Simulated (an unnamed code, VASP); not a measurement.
# Mo in two plane-wave programs

One calculation is typed for both programs; each brings its own data sets and cutoff. How far apart do they land? The cell is a member of a volume series, scaled by 0.98 from a relaxed one, so a pressure remains.

Program: the unnamed code. Level of theory: plane waves, with VASP 6.6.1 beside it; single point at LDA. Results are calculated unless marked as measured.

## Step 1: The starting structure

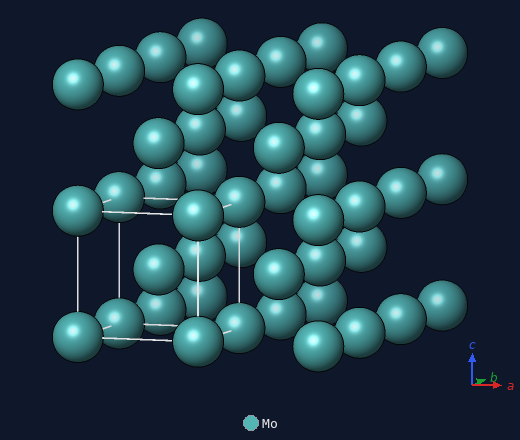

The cell as given, slightly off an axis (molybdenum teal). 2×3×2 cells are drawn. This picture shows the conventional cell, with its axes. Some periodic images of atoms are drawn too.

## Step 2: unnamed code: single point, LDA

The unnamed code runs on its default PAW (the set named soft_2) files.

A single point gives forces, pressure and levels at one fixed geometry, so differences don't come from the geometry; what else differs is listed under the comparison.

Contents of input.yaml:

```yaml
crystal:
  lattice:
    - [-1.54762416, 1.54762416, 1.54762416]
    - [1.54762416, -1.54762416, 1.54762416]
    - [1.54762416, 1.54762416, -1.54762416]
  atoms:
    - { symbol: Mo, position: [0.0, 0.0, 0.0] }
hamiltonian:
  xc: lda
  pseudopotentials: { kind: paw }
kpoints:
  mp_grid: { grid: [20, 20, 20] }
scf:
  occupations: { method: methfessel_paxton, width: 0.15 }
  n_extra_bands: 4
output:
  forces: true
  stress: true
  eigenvalues: true
```

Command:

```bash
$ dft run input.yaml --threads 2 --pin off --max-ram 4608MiB --backend cpu --events-out ev --progress --plain --runs-dir out
```

Numbers of over 12 decimals in the logs are rounded to 6 here.

The log of the run:

```text
scf.n_extra_bands = 4 over 7 filled bands (N_el = 14.0): the run solves 11 bands
Engine: dft, aarch64-unknown-linux-gnu
Pseudopotentials: kind: paw
Pseudopotential: Mo, paw, valence charge 14, recommended cutoff 420 eV (normal), Mo.paw
Functional definition: SPW92
  exchange = slater_x
  correlation = pw_c
Crystal: 1 atoms, lattice volume = 14.827 Å³
Basis set: ecut = 420 eV, 321 PW (Γ)
Bands: 11, of which v1, the nominal top of the filled ones, is band 7 counted from 1 (6 counted from 0)
Symmetry: 48 space group operations
Space group: Im-3m (ITA 229), of the structure as read, at distance tolerance 2.5e-5 Å
k-points: 256 of 8000
Non-local potential: Mo, projectors of the file, l = 0: 3, l = 1: 2, l = 2: 2, l = 3: 1
PAW form: soft (Blöchl's): semilocal exchange-correlation on the pseudo side does not see the compensation charge
PAW frozen core: Mo, regenerated for the run's functional, and the local potential with it (the file was generated under x = pbe(κ = 0.804, μ = 0.219515), c = pbe(β = 0.066725))
PAW one-centre angular grid: Mo, 590 points (default); XC on 64 Gauss nodes
Initial density: superposition of atomic densities (neutral atoms: chi_scale 0, normalization atom), corrected by the library's trained network
Initial wavefunctions: pseudopotential atomic-orbital guess
Functional: x = slater, c = lda
SCF iter   1: F=—  HF=-4842.858184 eV  |F-HF|=—  |Δ(HF+E_count)|=         —  Δρ=7.66e-3  dr2=2.03e-3  ethr=1.77e-3  ⟨swp⟩=5.0  Hψ=16062  notcnv=0
preconditioner: auto → none  [metal: Δε(μ)=0.023 eV  Ē_g=8.780 eV  σ=0.150 eV  W_gap=0.13  n_scr=0 (ndim 8)  ℏωp=23.6 eV  f_vac=0.000  D(μ)=0.69/eV (n_scr^D=12)]
SCF iter   2: F=—  HF=-4842.857687 eV  |F-HF|=—  |Δ(HF+E_count)|=   4.97e-4  S|Δr|=    0.00e0  Δρ=3.71e-3  dr2=4.28e-4  ethr=1.45e-5  ⟨swp⟩=1.6  Hψ=5231  notcnv=0
SCF iter   3: F=—  HF=-4842.857618 eV  |F-HF|=—  |Δ(HF+E_count)|=   6.95e-5  S|Δr|=    0.00e0  Δρ=5.64e-4  dr2=3.49e-5  ethr=3.06e-6  ⟨swp⟩=3.0  Hψ=4586  notcnv=0
SCF iter   4: F=—  HF=-4842.857604 eV  |F-HF|=—  |Δ(HF+E_count)|=   1.41e-5  S|Δr|=    0.00e0  Δρ=1.02e-4  dr2=5.88e-7  ethr=2.49e-7  ⟨swp⟩=2.2  Hψ=4181  notcnv=0
SCF iter   5: F=—  HF=-4842.857603 eV  |F-HF|=—  |Δ(HF+E_count)|=   4.78e-8  S|Δr|=    0.00e0  Δρ=4.93e-5  dr2=1.54e-7  ethr=7.14e-10  ⟨swp⟩=5.6  Hψ=13740  notcnv=0
SCF iter   6: F=-4842.857603 eV  HF=-4842.857603 eV  |F-HF|=1.05e-8  |Δ(HF+E_count)|=   6.58e-8  S|Δr|=    0.00e0  Δρ=1.50e-5  dr2=1.31e-8  ethr=7.14e-10  ⟨swp⟩=4.0  Hψ=8773  notcnv=0
SCF 1 converged in 6 iterations: F = -4842.857603 eV  dr2 = 1.31e-8
  greatest PAW one-centre occupation: 0.999 electrons in one spin orbital (limit 2), on the Mo atom at site 0 (counted from 0), in its partial waves of l = 0
SCF converged after 6 iterations
Stability not checked: this state was not tested for a lower state beside it, because cold or Methfessel-Paxton smearing, or corrected tetrahedra, fill the levels in a way that the test cannot read (fill_not_monotonic; see scf.lower_state_search)
Free energy (F): -4842.857603 eV
Harris-Foulkes:  -4842.857603 eV  (|F-HF|=1.05e-8)
Internal energy: -4842.857065 eV  (E = F + TS)
E sigma→0 (E₀):  -4842.857469 eV
Entropy (-TS):   -0.000538 eV (-0.538 meV/atom)
Fermi energy:    22.173136 eV
--- Per-component energies (eV) ---
  E_band       = -40.408291
  E_kinetic    = 443.635368
  E_local      = -751.224672  (includes V_loc(G=0)·N_el)
  E_nonlocal   = 147.989381
  E_hartree    = 248.373063
  E_xc         = -183.311422
  E_vxc        = -229.826592  (∫ρ·V_xc dr)
  E_paw        = -3089.616252  (= ΣΔE_a)
  E_vpaw       = -147.725190  (= ΣTr[D̂ρ^β])
  E_aug_tail   = 0.000032  (compensation charges beyond the density's cutoff)
  E_ewald      = -1659.175379
  E_core_change = 0.472816  (= ΣΔE_core)
  E_smearing   = -0.000538  (= −TS)
  E_closure    = 0.000000  (closes the sum)
  Σ components = -4842.857603   (vs F -4842.857603, Δ=0.00e0)
--- Forces (eV/Å), atoms counted from 1 ---
  atom   1  Mo     0.00000000    -0.00000000     0.00000000
  max |Σ_I F_I| component: 2.71e-31 eV/Å
--- Stress (GPa, compression-positive) ---
        4.843039      -0.000000       0.000000
       -0.000000       4.843039       0.000000
       -0.000000       0.000000       4.843039
  P = ⅓ Tr σ = 4.8430 GPa (48.430 kbar)
--- Band table (eV; the first three rows and the last of 256) ---
  k-point 0: bands = [... 3 lower, -12.1931, 14.7329, 20.6653, 20.6653, 20.6653, 23.8648, 23.8648, 36.9272]
  k-point 1: bands = [... 3 lower, -12.1935, 14.8515, 20.5969, 20.6550, 20.7775, 23.7595, 23.8661, 37.0199]
  k-point 2: bands = [... 3 lower, -12.1946, 15.1920, 20.4045, 20.6113, 21.1105, 23.5150, 23.8739, 37.2589]
  k-point 255: bands = [... 3 lower, -13.3306, 16.2727, 16.2727, 26.4571, 26.4571, 26.4571, 31.5902, 31.5902]
```

Run time: 2.3 s. Hardware: 2 threads of Arm Neoverse N1, shared host; peak memory 0.3 GiB.

The column dr2 measures how far the density is from self-consistency, as an energy; F and HF (Harris–Foulkes) agree once it is small.

The run ends at a pressure of 4.84 GPa.

## Step 3: VASP: single point, LDA

The same cell, functional (in two slightly different forms), mesh and smearing now go to VASP, with its own data sets and cutoff.

Lines of VASP's logs that name or quote its potential files are left out.

The input asks for a relaxation, which ended at its first step since no free force or stress exceeded the threshold; so it serves as a single point.

Contents of INCAR:

```
SYSTEM = Mo
PREC = Accurate
ENCUT = 500
EDIFF = 1E-07
NELM = 100
ISMEAR = 1
SIGMA = 0.15
LREAL = .FALSE.
ALGO = Normal
GGA = CA
NBANDS = 13
LASPH = .TRUE.
LORBIT = 11
LWAVE = .FALSE.
LCHARG = .FALSE.
KPAR = 4
IBRION = 2
NSW = 50
ISIF = 4
EDIFFG = -0.003
```

Contents of POSCAR:

```
Mo
1.0
   -1.5476241609      1.5476241609      1.5476241609
    1.5476241609     -1.5476241609      1.5476241609
    1.5476241609      1.5476241609     -1.5476241609
Mo
1
Direct
    0.0000000000      0.0000000000      0.0000000000
```

Contents of KPOINTS:

```
Automatic mesh
0
Gamma
20 20 20
0 0 0
```

PAW data sets: Mo_sv (LDA family, release 64).

Command:

```bash
$ mpirun -np 4 vasp_std
```

The log of the run:

```text
[banner, memory and clock lines left out]
running    4 mpi-ranks, on    1 nodes
 distrk:  each k-point on    1 cores,    4 groups
 distr:  one band on    1 cores,    1 groups

 POSCAR found type information on POSCAR Mo
 POSCAR found :  1 types and       1 ions
 LDA part: xc-table for (Slater(with rela. corr.)+CA(PZ))
 , standard interpolation
 POSCAR, INCAR and KPOINTS ok, starting setup
 FFT: planning ... GRIDC
 FFT: planning ... GRID_SOFT
 FFT: planning ... GRID
 WAVECAR not read
 entering main loop
       N       E                     dE             d eps       ncg     rms          rms(c)
DAV:   1     0.925542462467E+02    0.92554E+02   -0.77041E+03  6749   0.108E+03
DAV:   2    -0.116866689901E+02   -0.10424E+03   -0.10039E+03  7396   0.317E+02
DAV:   3    -0.128229098424E+02   -0.11362E+01   -0.11336E+01  7471   0.341E+01
DAV:   4    -0.128256770548E+02   -0.27672E-02   -0.27672E-02  7441   0.197E+00
DAV:   5    -0.128256953791E+02   -0.18324E-04   -0.18323E-04  7511   0.145E-01    0.176E+01
DAV:   6    -0.122256869194E+02    0.60001E+00   -0.68507E-01  6871   0.106E+01    0.480E+00
DAV:   7    -0.121325151194E+02    0.93172E-01   -0.13530E-01  7316   0.439E+00    0.889E-01
DAV:   8    -0.121259583352E+02    0.65568E-02   -0.47354E-03  6861   0.877E-01    0.195E-01
DAV:   9    -0.121259079133E+02    0.50422E-04   -0.13796E-04  7860   0.144E-01    0.703E-02
DAV:  10    -0.121259185377E+02   -0.10624E-04   -0.79751E-06  6951   0.330E-02    0.153E-03
DAV:  11    -0.121259185748E+02   -0.37115E-07   -0.47023E-08  5296   0.237E-03
   1 F= -.12125919E+02 E0= -.12125746E+02  d E =-.121259E+02
 curvature:   0.00 expect dE= 0.000E+00 dE for cont linesearch  0.000E+00
 trial: gam= 0.00000 g(F)=  0.695E-62 g(S)=  0.696E-32 ort = 0.000E+00 (trialstep = 0.100E+01)
 search vector abs. value=  0.100E-09
 reached required accuracy - stopping structural energy minimisation
```

OUTCAR, selected parts (step 3):

```text
ion  position               nearest neighbor table
   1  0.000  0.000  0.000-

  LATTYP: Found a body centered cubic cell.
 ALAT       =     3.0952483218

 Subroutine GETGRP returns: Found 48 space group operations
 (whereof 48 operations were pure point group operations)

The static configuration has the point symmetry O_h .

 Found    256 irreducible k-points:

   k-points           NKPTS =    256   k-points in BZ     NKDIM =    256   number of bands    NBANDS=     13

   dimension x,y,z NGX =    20 NGY =   20 NGZ =   20
   dimension x,y,z NGXF=    40 NGYF=   40 NGZF=   40

   ENCUT  =  500.0 eV  36.75 Ry    6.06 a.u.   4.89  4.89  4.89*2*pi/ulx,y,z

   NELECT =      14.0000    total number of electrons

 k-points in reciprocal lattice and weights: Automatic mesh
   0.00000000  0.00000000  0.00000000       0.000
   0.05000000  0.00000000  0.00000000       0.002
   0.10000000  0.00000000  0.00000000       0.002
   0.15000000  0.00000000  0.00000000       0.002
   0.20000000  0.00000000  0.00000000       0.002
   0.25000000  0.00000000  0.00000000       0.002
   0.30000000  0.00000000  0.00000000       0.002
   0.35000000  0.00000000  0.00000000       0.002
   0.40000000  0.00000000  0.00000000       0.002
[...]
0.50000000  0.50000000  0.45000000       0.002
   0.50000000  0.50000000  0.50000000       0.000

 average (electrostatic) potential at core
       1 -68.3470

 E-fermi :  13.3706

 k-point     1 :       0.0000    0.0000    0.0000
  band No.  band energies     occupation
    ...
      4     -20.9181      2.00000
      5       5.9504      2.00000
      6      11.8587      2.00000
      7      11.8587      2.00000
      8      11.8587      2.00000
      9      15.0624     -0.00000
     10      15.0624     -0.00000
     11      28.2374      0.00000
     12      28.2374      0.00000
     13      28.2374      0.00000

 k-point     2 :       0.0500    0.0000    0.0000
  band No.  band energies     occupation
    ...
      4     -20.9185      2.00000
      5       6.0692      2.00000
      6      11.7900      2.00000
      7      11.8482      2.00000
      8      11.9709      2.00000
      9      14.9564     -0.00000
     10      15.0635     -0.00000
     11      28.3315      0.00000
     12      28.4374      0.00000
     13      28.4926      0.00000

 k-point     3 :       0.1000    0.0000    0.0000
  band No.  band energies     occupation
    ...
      4     -20.9197      2.00000
      5       6.4103      2.00000
      6      11.5966      2.00000
      7      11.8039      2.00000
      8      12.3039      2.00000
      9      14.7106     -0.00000
     10      15.0708     -0.00000
     11      28.5732      0.00000
     12      29.0233      0.00000
     13      29.1604      0.00000

  Total        0.5666341      0.5666341      0.5666341      0.0000000      0.0000000     -0.0000000
  in kB       61.2289478     61.2289478     61.2289478      0.0000000      0.0000000     -0.0000000
  external PRESSURE =      61.2289478 kB  Pullay stress =       0.0000000 kB

  energy-cutoff  :      500.00
  volume of cell :       14.83
      direct lattice vectors                 reciprocal lattice vectors
    -1.547624161  1.547624161  1.547624161     0.000000000  0.323075856  0.323075856
     1.547624161 -1.547624161  1.547624161     0.323075856  0.000000000  0.323075856
     1.547624161  1.547624161 -1.547624161     0.323075856  0.323075856  0.000000000

 POSITION                                       TOTAL-FORCE (eV/Angst)
 -----------------------------------------------------------------------------------
      0.00000      0.00000      0.00000        -0.000000      0.000000     -0.000000
 -----------------------------------------------------------------------------------
    total drift:                               -0.000000     -0.000000      0.000000

  FREE ENERGIE OF THE ION-ELECTRON SYSTEM (eV)
  ---------------------------------------------------
  free  energy   TOTEN  =       -12.1259185748 eV

  energy  without entropy=      -12.1254005570  energy(sigma->0) =      -12.12574590

 reached required accuracy - stopping structural energy minimisation

 total charge
# of ion       s       p       d       tot
------------------------------------------
    1        2.405   6.225   4.017  12.648

[... 3 further parts left out ...]
```

CONTCAR:

```
Mo
   1.00000000000000
    -1.5476241609000001    1.5476241609000001    1.5476241609000001
     1.5476241609000001   -1.5476241609000001    1.5476241609000001
     1.5476241609000001    1.5476241609000001   -1.5476241609000001
  Mo
     1
Direct
     0.0000000000000000    0.0000000000000000    0.0000000000000000
```

## Step 4: Comparison

Known differences besides the PAW data sets themselves: the two LDA forms differ slightly; the cutoff is 420 eV in the unnamed code and 500 eV in VASP; the unnamed code makes its cores anew for this functional, VASP keeps those of its LDA data sets. Total energies have different zeros and are not compared.

Compared:

| quantity | unnamed code | VASP | difference |
| --- | --- | --- | --- |
| pressure (GPa) | 4.84 | 6.12 | -1.28 |

## Step 5: Looking for the cause

The difference is large enough to ask for its cause, so further runs change the set-up of one program at a time, as the table lists.

| run | difference in pressure (GPa) |
| --- | --- |
| as above | -1.3 |
| cores kept as stored, as VASP does, whose cores stay as stored | -1.2 |
| unnamed code's all-electron LAPW method | -1.2 |
| unnamed code's larger PAW set (cutoff 640 eV) | -1.2 |
| norm-conserving potentials (cutoff 1088 eV) | -0.82 |

Wall times of the further runs, in the table's order: the unnamed code 1.9 s, the unnamed code 22 s, the unnamed code 3.5 s and the unnamed code 5.8 s, on 2 threads of Arm Neoverse N1, shared host.

## Step 6: What came out

```yaml
difference_in_pressure_single_point_lda_volume_scaled_by_0p98: -1.3 GPa
```

What this shows: The difference in pressure is -1.3 GPa (single point, LDA), beyond the 1 GPa picked in this series as the mark of a large difference. For single point, LDA: norm-conserving potentials (cutoff 1088 eV) cuts the difference in pressure from -1.3 to -0.82 GPa; whether that points to the cause isn't shown, since only the unnamed code's side was varied. The all-electron run, which needs no data set, lies 1.2 GPa from VASP and 0.094 GPa from the unnamed code's PAW result, so it sides with the unnamed code. Differences of this kind measure data sets and numerical settings, not the functional's error against experiment.

[Lines on the potential files, build, host, timing and source positions are cut from VASP's logs without a mark.]

[Logs are printed without paths, hosts, clocks, repeated set-up lines and the standing remarks that a program may print on its own settings, such as how far it seeks lower states.]

[Hosts, paths, dates, database ids (printed as entryN), source tags and the programs' standing remarks are cut or masked in the printed files.]
